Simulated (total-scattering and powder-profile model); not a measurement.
# Lines and peaks in the powder pattern of Ba₃MgSi₂O₈

Ba₃MgSi₂O₈ in the trigonal space group P3̄; a = 9.850 Å and c = 7.373 Å (computed by DFT). The scan is simulated, not measured: kinematic lines for neutrons of 1.494 Å (nuclear scattering alone), an instrument's peak width, crystallites of 100 nm, a background and counting noise.

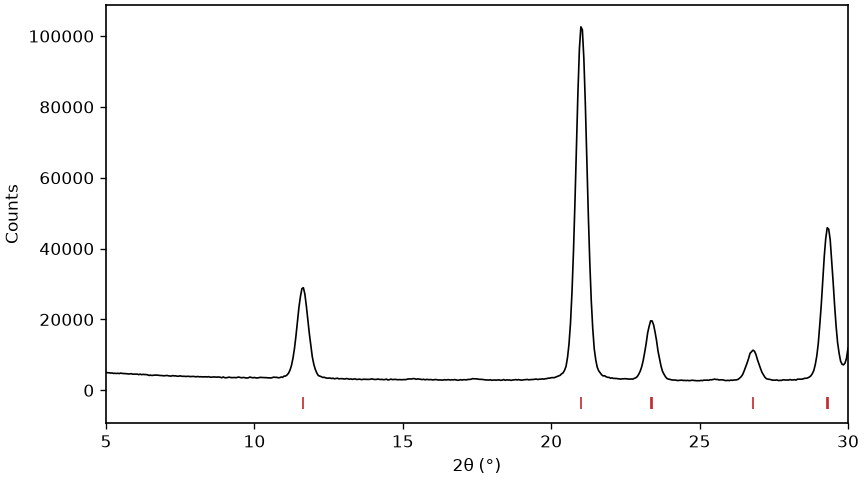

The ticks mark the lines that reach 0.4 % of the strongest. Of the six that reach 3 % of the strongest, five form maxima of their own and one merges with a neighbour. The highest peak, at 21.02°, is (21̄1) with d = 4.095 Å.
